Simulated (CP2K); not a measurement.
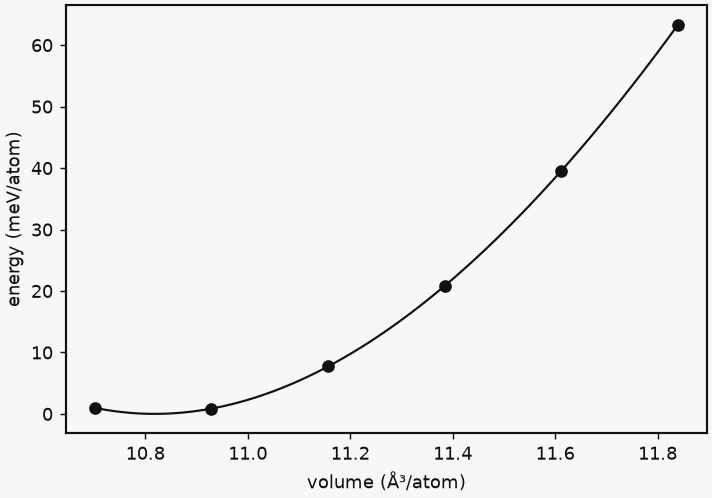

The picture above shows the energy against volume.

How it was computed, with CP2K 2026.2: DFT in Gaussian orbitals with a plane-wave density, collinear spins; energies at scaled volumes of the given cell, shape and fractions fixed, counted from the fit's minimum, third-order Birch-Murnaghan fit. Level: LDA, collinear spin.

Q: For which of these solids was it computed?
A. TiCo₃, Pm-3m (No. 221)
B. CoSi₂, Fm-3m (No. 225)
C. Ni, Im-3m (No. 229)

A: A, TiCo₃: energy from 0.79 meV/atom to 63.35 meV/atom, V0 10.82 Å³/atom, B0 246 GPa. The others give: Ni, energy from 0.82 meV/atom to 88.93 meV/atom, V0 10.06 Å³/atom, B0 257 GPa; CoSi₂, energy from 0.69 meV/atom to 87.05 meV/atom, V0 12.15 Å³/atom, B0 207 GPa.

Run times: 3 timed runs behind this (LDA equation of state) needed 13 to 43 min of wall time each, on 1 to 2 threads of various AMD EPYC and Intel Xeon processors. The hosts were shared with other jobs.
